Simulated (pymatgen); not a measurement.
# YCo₅: neutron powder diffraction

YCo₅ (space group P6/mmm, No. 191), a = 4.942 Å and c = 3.976 Å. What is shown is a simulation from the crystal structure: neutrons of 1.494 Å, from 0° to 115°, kinematic theory, the atoms at rest. Lines under 1 % of the strongest are left out.

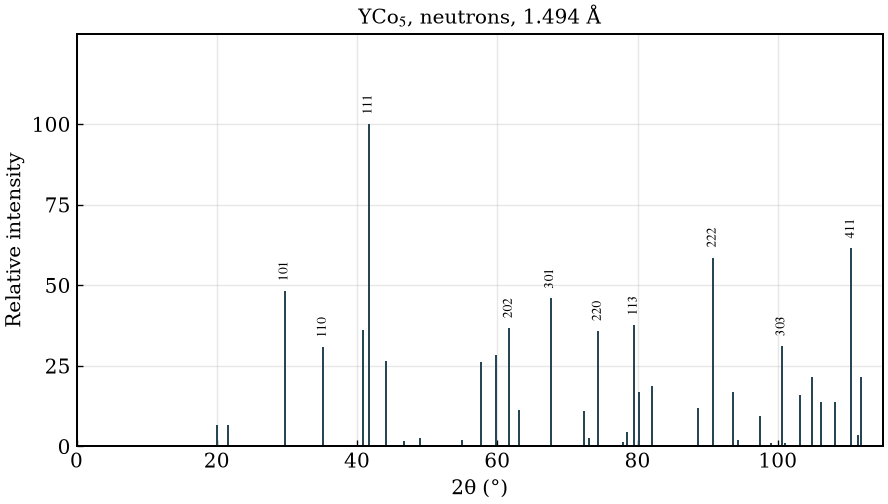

The strongest line is (111) at 2θ = 41.70°, which by Bragg's law belongs to a spacing of 2.099 Å. The next strongest, (411) at 110.49°, reaches 62 % of it. (111) gathers 12 equivalent planes, which helps it to its height in a powder. The first line, (100) at 20.10°, comes from the widest-spaced planes that reflect noticeably, 4.280 Å apart.

The nine strongest lines:

```
2θ (°)  d (Å)  hkl  planes  relative intensity
 29.72  2.913  101      12                  48
 40.86  2.140  200       6                  36
 41.70  2.099  111      12                 100
 61.71  1.456  202      12                  37
 67.60  1.343  301      12                  46
 74.40  1.236  220       6                  36
 79.52  1.168  113      12                  38
 90.77  1.049  222      12                  59
110.49  0.909  411      24                  62
```

Run time: 1.5 s on 1 thread of Arm Neoverse V1, shared host (pymatgen, neutron powder pattern, YCo5).
